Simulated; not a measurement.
**Magnetic state of CeTiGe3 from several starts**

Aim: find out whether CeTiGe3 carries moments, and which collinear order costs least.

Program: an electronic-structure code. Level of theory: PBE with U = 6 eV on Ce f; plane-wave spin-polarised DFT, collinear, default PAW files, self-consistent single point. Results are calculated unless marked as measured.

Experimental background.

“Quantum tricritical point in the temperature-pressure-magnetic field phase diagram of CeTiGe3” (2017, arxiv:1711.02605) quotes from earlier work for CeTiGe3, hexagonal perovskite BaNiO3-type (earlier report, 2 K): moment (saturation moment per Ce along c) 1.72 μB [literature value; neutron diffraction gives a lower 1.5 muB/Ce].

In doubt: a part-filled 4f shell, where there is one, can sit in one of many states, so energies may not be the lowest and differences between runs may mislead.

## (1) The structure

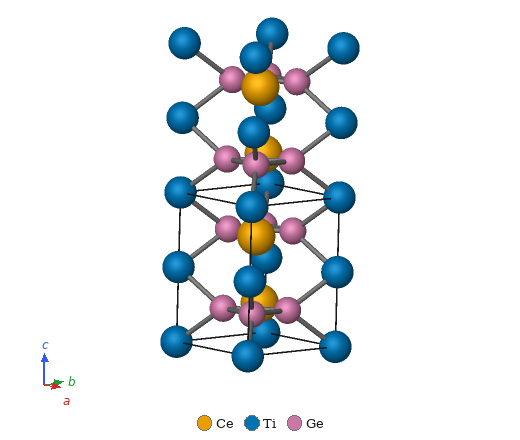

The starting structure, seen slightly off an axis (cerium orange, titanium blue, germanium pink). 1×1×2 cells are drawn. Bonds to atoms that aren't drawn are left out. Some periodic images of atoms are drawn too.

As a file:

```cif
data_structure
_symmetry_space_group_name_H-M 'P 1'
_symmetry_Int_Tables_number 1
_cell_length_a 6.2497
_cell_length_b 6.2497
_cell_length_c 5.8855
_cell_angle_alpha 90.000
_cell_angle_beta 90.000
_cell_angle_gamma 120.000
_cell_volume 199.08
loop_
_atom_site_label
_atom_site_type_symbol
_atom_site_fract_x
_atom_site_fract_y
_atom_site_fract_z
_atom_site_occupancy
Ce1 Ce 0.33333 0.66667 0.25000 1
Ce2 Ce 0.66667 0.33333 0.75000 1
Ti3 Ti 0.00000 0.00000 0.50000 1
Ti4 Ti 0.00000 0.00000 0.00000 1
Ge5 Ge 0.19789 0.39579 0.75000 1
Ge6 Ge 0.80211 0.60421 0.25000 1
Ge7 Ge 0.60421 0.80211 0.75000 1
Ge8 Ge 0.39579 0.19789 0.25000 1
Ge9 Ge 0.19789 0.80211 0.75000 1
Ge10 Ge 0.80211 0.19789 0.25000 1
```

## (2) Start 1: ferro ++

The first start has every moment pointing the same way.

Contents of input.yaml:

```yaml
crystal:
  lattice:
    - [6.2496957815, 0.0, 0.0]
    - [-3.1248478908, 5.4123953127, 0.0]
    - [0.0, 0.0, 5.8854743101]
  atoms:
    - { symbol: Ce, position: [0.33333333, 0.66666667, 0.25], spin: 1.0 }
    - { symbol: Ce, position: [0.66666667, 0.33333333, 0.75], spin: 1.0 }
    - { symbol: Ti, position: [0.0, 0.0, 0.5] }
    - { symbol: Ti, position: [0.0, 0.0, 0.0] }
    - { symbol: Ge, position: [0.19789476, 0.39578952, 0.75] }
    - { symbol: Ge, position: [0.80210524, 0.60421048, 0.25] }
    - { symbol: Ge, position: [0.60421048, 0.80210524, 0.75] }
    - { symbol: Ge, position: [0.39578952, 0.19789476, 0.25] }
    - { symbol: Ge, position: [0.19789476, 0.80210524, 0.75] }
    - { symbol: Ge, position: [0.80210524, 0.19789476, 0.25] }
magnetization:
  spin_polarized: true
kpoints:
  mp_grid: { grid: [6, 6, 6] }
hamiltonian:
  xc: pbe
  hubbard: { sites: [{ species: Ce, l: f, u_eff: 6.0 }] }
scf:
  occupations: { method: fermi_dirac, width: 0.15 }
checkpoint:
  write: ground.run
  compress: false
  write_wavefunctions: false
  write_every: 100000
```

Run with:

```
$ dft run input.yaml --threads 8 --pin off --max-ram 15360MiB --backend cpu --events-out ev --progress --plain --runs-dir out
```

Numbers of over 12 decimals in the logs are rounded to 6 here.

The program printed:

```text
Ce: projections on atomic orbitals take those of the free atom [Kr 4d10] 4f1 5s2 5p6 5d1 6s2, of charge +0.00 (hamiltonian.pseudopotentials.projection_atoms); the dataset's partial waves leave at most 1.4e-5 of an orbital's norm unspanned inside its sphere
Ti: projections on atomic orbitals take those of the free atom [Ne] 3s2 3p6 3d2 4s2, of charge +0.00 (hamiltonian.pseudopotentials.projection_atoms); the dataset's partial waves leave at most 4.1e-7 of an orbital's norm unspanned inside its sphere
Ge: projections on atomic orbitals take those of the free atom [Ar] 3d10 4s2 4p2, of charge +0.00 (hamiltonian.pseudopotentials.projection_atoms); the dataset's partial waves leave at most 1.2e-6 of an orbital's norm unspanned inside its sphere
band count auto-derived: 85 (N_el = 132.0; filled up to band 66; 81 by the electrons, moments and atoms)
Engine: dft, aarch64-unknown-linux-gnu
Pseudopotentials: kind: paw
Pseudopotential: Ce, paw, valence charge 12, recommended cutoff 420 eV (normal), Ce.paw
Pseudopotential: Ti, paw, valence charge 12, recommended cutoff 420 eV (normal), Ti.paw
Pseudopotential: Ge, paw, valence charge 14, recommended cutoff 420 eV (normal), Ge.paw
Functional definition: PBE
  parameter kappa = 0.804
  parameter beta = 0.066725
  exchange = pbe_x(kappa = kappa, mu = beta*pi^2/3)
  correlation = pbe_c(beta = beta)
Crystal: 10 atoms, lattice volume = 199.081 Å³
Basis set: ecut = 420 eV, 3895 PW (Γ)
Bands: 94, of which v1, the nominal top of the filled ones, is band 66 counted from 1 (65 counted from 0)
Symmetry: 24 space group operations
Space group: P63/mmc (ITA 194), of the structure as read, at distance tolerance 5.8e-5 Å
Magnetic group: BNS 194.263 (UNI 1493), of the structure as read, at distance tolerance 5.8e-5 Å
k-points: 28 of 216
Non-local potential: Ce, projectors of the file, l = 0: 3, l = 1: 2, l = 2: 2, l = 3: 3
Non-local potential: Ti, projectors of the file, l = 0: 3, l = 1: 2, l = 2: 3, l = 3: 1
Non-local potential: Ge, projectors of the file, l = 0: 2, l = 1: 2, l = 2: 3, l = 3: 1
PAW form: soft (Blöchl's): semilocal exchange-correlation on the pseudo side does not see the compensation charge
PAW one-centre angular grid: Ce, 590 points (default); XC on 64 Gauss nodes
PAW one-centre angular grid: Ti, 590 points (default); XC on 64 Gauss nodes
PAW one-centre angular grid: Ge, 590 points (default); XC on 64 Gauss nodes
Initial density: superposition of atomic densities (chi_scale 0.1, normalization cell, long waves kept (reshape's long-wave potential 0.00 eV rms))
Starting moments: Σ|m| = 4 μB on 2 of 10 sites
Initial wavefunctions: pseudopotential atomic-orbital guess
Functional: x = pbe(κ = 0.804, μ = 0.219515), c = pbe(β = 0.066725)
SCF iter   1: F=—  HF=-43926.699233 eV  |F-HF|=—  |Δ(HF+E_count)|=         —  Δρ=7.50e-2 (↑4.51e-2 ↓7.50e-2)  dr2=7.12e0  dr2_m=3.88e0  M=0.994 μB ∫|m|=3.766 μB  β_m=0.30  ethr=3.10e-3  ⟨swp⟩=5.8  Hψ=22288  notcnv=0  defer=27
preconditioner: auto → Kerker (q_TF=auto, 2.548 Å⁻¹)  [metal: Δε(μ)=0.008 eV  Ē_g=18.703 eV  σ=0.150 eV  W_gap=0.01  n_scr=58 (ndim 8)  ℏωp=27.9 eV  f_vac=0.001  D(μ)=7.33/eV (n_scr^D=70)]
spin=Collinear: Kerker preconditioning applied to the charge; magnetization (m = ρ↑ − ρ↓) channel mixes plain (no charge-response kernel on spin).
SCF iter   2: F=—  HF=-43925.866953 eV  |F-HF|=—  |Δ(HF+E_count)|=   8.32e-1  Δρ=5.59e-2 (↑3.38e-2 ↓5.59e-2)  dr2=3.81e0  dr2_m=2.29e0  M=1.232 μB ∫|m|=3.505 μB  β_m=0.65  ethr=3.10e-3  ⟨swp⟩=3.3  Hψ=7823  notcnv=1  defer=1
SCF iter   3: F=—  HF=-43925.599972 eV  |F-HF|=—  |Δ(HF+E_count)|=   2.67e-1  Δρ=7.28e-3 (↑7.28e-3 ↓4.17e-3)  dr2=2.36e-1  dr2_m=3.64e-2  M=1.810 μB ∫|m|=2.533 μB  β_m=0.66  ethr=2.89e-3  ⟨swp⟩=4.1  Hψ=15255  notcnv=1
SCF iter   4: F=—  HF=-43925.534288 eV  |F-HF|=—  |Δ(HF+E_count)|=   6.57e-2  Δρ=5.00e-3 (↑1.88e-3 ↓5.00e-3)  dr2=7.96e-2  dr2_m=9.56e-3  M=1.905 μB ∫|m|=2.321 μB  β_m=0.71  ethr=1.78e-4  ⟨swp⟩=2.5  Hψ=10806  notcnv=0
SCF iter   5: F=—  HF=-43925.535248 eV  |F-HF|=—  |Δ(HF+E_count)|=   9.60e-4  Δρ=2.29e-3 (↑2.29e-3 ↓1.06e-3)  dr2=2.26e-2  dr2_m=2.35e-3  M=1.942 μB ∫|m|=2.228 μB  β_m=0.67  ethr=6.03e-5  ⟨swp⟩=2.0  Hψ=10570  notcnv=0
SCF iter   6: F=—  HF=-43925.537767 eV  |F-HF|=—  |Δ(HF+E_count)|=   2.52e-3  Δρ=6.20e-4 (↑6.13e-4 ↓6.20e-4)  dr2=6.02e-4  dr2_m=5.22e-4  M=1.973 μB ∫|m|=2.174 μB  β_m=0.70  ethr=1.71e-5  ⟨swp⟩=2.3  Hψ=10091  notcnv=0
SCF iter   7: F=—  HF=-43925.540568 eV  |F-HF|=—  |Δ(HF+E_count)|=   2.80e-3  Δρ=2.94e-4 (↑2.94e-4 ↓2.56e-4)  dr2=2.22e-4  dr2_m=9.13e-5  M=1.993 μB ∫|m|=2.155 μB  β_m=0.85  ethr=4.56e-7  ⟨swp⟩=2.0  Hψ=9535  notcnv=0
Symmetry: 12 space group operations
k-points: 34 of 216
Initial density: handed on by an earlier stage of this run
SCF iter   1: F=—  HF=-43925.565495 eV  |F-HF|=—  |Δ(HF+E_count)|=         —  Δρ=1.32e-2 (↑1.32e-2 ↓5.72e-4)  dr2=6.94e-2  dr2_m=8.54e-2  M=1.989 μB ∫|m|=2.178 μB  ethr=7.58e-7  ⟨swp⟩=8.4  Hψ=36639  notcnv=0  defer=84
iteration 1: the SCF starts in the orbital order of the open f shells that the search before it chose, by its bands or by converging an SCF in each of two, with that order's moments; the next order that was found lies 0.3 meV higher
preconditioner: auto → Kerker (q_TF=auto, 2.548 Å⁻¹)  [metal: Δε(μ)=0.032 eV  Ē_g=17.815 eV  σ=0.150 eV  W_gap=0.05  n_scr=58 (ndim 8)  ℏωp=27.9 eV  f_vac=0.001  D(μ)=2.92/eV (n_scr^D=20)]
spin=Collinear: Kerker preconditioning applied to the charge; magnetization (m = ρ↑ − ρ↓) channel mixes plain (no charge-response kernel on spin).
SCF iter   2: F=—  HF=-43925.577589 eV  |F-HF|=—  |Δ(HF+E_count)|=         —  Δρ=8.65e-4 (↑4.26e-4 ↓8.65e-4)  dr2=3.07e-3  dr2_m=3.53e-4  M=1.995 μB ∫|m|=2.185 μB  β_m=0.30  ethr=7.58e-7  ⟨swp⟩=4.0  Hψ=20128  notcnv=0
Mixer restart at iter 2: flushing history
SCF iter   3: F=—  HF=-43925.577620 eV  |F-HF|=—  |Δ(HF+E_count)|=   3.13e-5  Δρ=5.83e-4 (↑2.13e-4 ↓5.83e-4)  dr2=4.04e-4  dr2_m=1.96e-4  M=1.996 μB ∫|m|=2.185 μB  β_m=0.41  ethr=7.58e-7  ⟨swp⟩=2.0  Hψ=7109  notcnv=0
SCF iter   4: F=—  HF=-43925.577860 eV  |F-HF|=—  |Δ(HF+E_count)|=   2.40e-4  Δρ=3.15e-4 (↑1.13e-4 ↓3.15e-4)  dr2=1.16e-4  dr2_m=5.95e-5  M=1.996 μB ∫|m|=2.185 μB  β_m=0.58  ethr=3.06e-7  ⟨swp⟩=2.1  Hψ=10028  notcnv=0
SCF iter   5: F=—  HF=-43925.577970 eV  |F-HF|=—  |Δ(HF+E_count)|=   1.10e-4  Δρ=3.03e-5 (↑2.52e-5 ↓3.03e-5)  dr2=3.78e-6  dr2_m=6.36e-7  M=1.998 μB ∫|m|=2.184 μB  β_m=0.69  ethr=8.81e-8  ⟨swp⟩=2.1  Hψ=10782  notcnv=0
SCF iter   6: F=—  HF=-43925.577971 eV  |F-HF|=—  |Δ(HF+E_count)|=   1.33e-6  Δρ=1.42e-5 (↑1.42e-5 ↓1.41e-5)  dr2=9.25e-7  dr2_m=1.47e-7  M=1.998 μB ∫|m|=2.184 μB  β_m=0.71  ethr=2.86e-9  ⟨swp⟩=2.0  Hψ=10788  notcnv=0
SCF iter   7: F=—  HF=-43925.577971 eV  |F-HF|=—  |Δ(HF+E_count)|=   1.32e-7  Δρ=5.48e-6 (↑5.09e-6 ↓5.48e-6)  dr2=1.35e-7  dr2_m=2.68e-8  M=1.998 μB ∫|m|=2.184 μB  β_m=0.86  ethr=7.01e-10  ⟨swp⟩=2.2  Hψ=11331  notcnv=0
SCF iter   8: F=-43925.577971 eV  HF=-43925.577971 eV  |F-HF|=4.10e-8  |Δ(HF+E_count)|=   1.04e-7  Δρ=2.78e-6 (↑2.78e-6 ↓2.51e-6)  dr2=6.61e-8  dr2_m=2.78e-9  M=1.998 μB ∫|m|=2.183 μB  ethr=7.58e-11  ⟨swp⟩=4.3  Hψ=16609  notcnv=0
SCF 1 converged in 8 iterations: F = -43925.577971 eV  dr2 = 6.61e-8
  greatest PAW one-centre occupation: 0.999 electrons in one spin orbital (limit 2), on the Ti atom at site 3 (counted from 0), in its partial waves of l = 0
SCF converged after 15 iterations (7 of them in the search for the orbital order of the open f shells)
Magnetization: 1.9984 μB (66.9992 up, 65.0008 down)
Absolute magnetization: 2.1478 μB (∫|ρ↑−ρ↓|, with the PAW one-centre terms)
Spin contamination: 0.2183 ħ² per cell (⟨S²⟩ above its minimum at these occupations)
Per-site moments (μB) at R_I (Å): [(0.988173, 1.296520), (0.988173, 1.296520), (-0.00465909, 1.072009), (-0.00465909, 1.072009), (-0.00392555, 1.047482), (-0.00392555, 1.047482), (-0.00392555, 1.047482), (-0.00392555, 1.047482), (-0.00392555, 1.047482), (-0.00392555, 1.047482)]
Free energy (F): -43925.577971 eV
Harris-Foulkes:  -43925.577971 eV  (|F-HF|=4.10e-8)
Internal energy: -43925.343462 eV  (E = F + TS)
E sigma→0 (E₀):  -43925.460717 eV
Entropy (-TS):   -0.234509 eV (-23.451 meV/atom)
Fermi energy:    13.049692 eV
--- Per-component energies (eV) ---
  E_band       = -884.237908
  E_kinetic    = 1958.812911
  E_local      = -16070.906677  (includes V_loc(G=0)·N_el)
  E_nonlocal   = 2448.881280
  E_hartree    = 7031.868465
  E_xc         = -1099.518101
  E_vxc        = -1133.624024  (∫ρ·V_xc dr)
  E_hubbard    = 0.579151  (on-site DFT+U / exact-exchange correction)
  E_vhub       = -5.316254  (the Hubbard potential's part of the band-sum identity)
  E_paw        = -25171.896131  (= ΣΔE_a)
  E_vpaw       = -2145.833713  (= ΣTr[D̂ρ^β])
  E_aug_tail   = 0.002259  (compensation charges beyond the density's cutoff)
  E_ewald      = -13023.166620
  E_smearing   = -0.234509  (= −TS)
  E_closure    = 0.000000  (closes the sum)
  Σ components = -43925.577971   (vs F -43925.577971, Δ=0.00e0)
--- Band table (eV; the first three rows and the last of 68) ---
  k-point 0 ↑: bands = [... 62 lower, 11.3348, 11.7100, 11.7100, 12.5007, 13.2233, 13.3353, 13.3353, 14.4949, ... 24 higher]
  k-point 1 ↑: bands = [... 62 lower, 11.8548, 11.8914, 11.8914, 12.0536, 12.9135, 13.4599, 13.4599, 14.3786, ... 24 higher]
  k-point 2 ↑: bands = [... 62 lower, 12.1931, 12.1931, 12.4957, 12.4957, 13.2305, 13.7903, 13.7903, 14.2683, ... 24 higher]
  k-point 33 ↓: bands = [... 62 lower, 11.8233, 12.0710, 12.9911, 12.9911, 13.9064, 13.9064, 14.7321, 14.7321, ... 24 higher]
Occupation matrices written to <dir>
```

Wall time 51 s (8 threads of Arm Neoverse V1, shared host); peak memory 1.8 GiB; 6.1 min of CPU time.

Reading the cycles: dr2 is the Hartree energy of the density residual (eV), the measure of convergence; HF is the Harris–Foulkes estimate of the energy, which meets the free energy F at convergence.

Site moment by atom:

| atom | site moment (μB) |
| --- | --- |
| Ce1 | 0.988 |
| Ce2 | 0.988 |
| Ti3 | -0.005 |
| Ti4 | -0.005 |
| Ge5 | -0.004 |
| Ge6 | -0.004 |
| Ge7 | -0.004 |
| Ge8 | -0.004 |
| Ge9 | -0.004 |
| Ge10 | -0.004 |

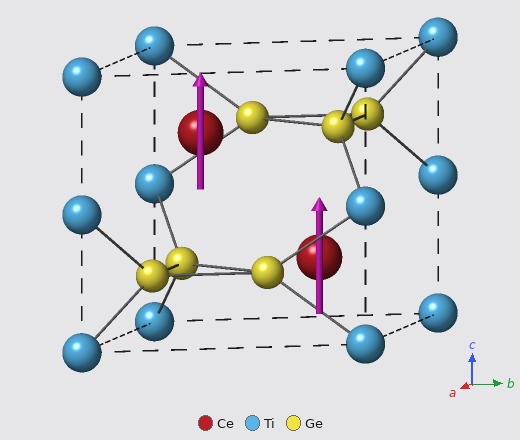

Site moment as arrows, the longest 0.988 μB. Up and down stand for the sign. Arrows give size and sign along the axis of quantisation, drawn up and down the page. Bonds to atoms that aren't drawn are left out. Some periodic images of atoms are drawn too.

The run ends ferromagnetic, with moments up to 0.988 μB.

(Part 1 of 3 ends here.)

[Logs and program files are shortened in this print: banners, set-up blocks, solver, clock and traceback lines can be left out without a mark of their own.]

[Logs are printed without paths, hosts, clocks, repeated set-up lines and the standing remarks that a program may print on its own settings, such as how far it seeks lower states.]

[Hosts, paths, dates, database ids (printed as entryN), source tags and the programs' standing remarks are cut or masked in the printed files.]

[Where a cell is said to come from a database of computed structures, the database is the Materials Project.]
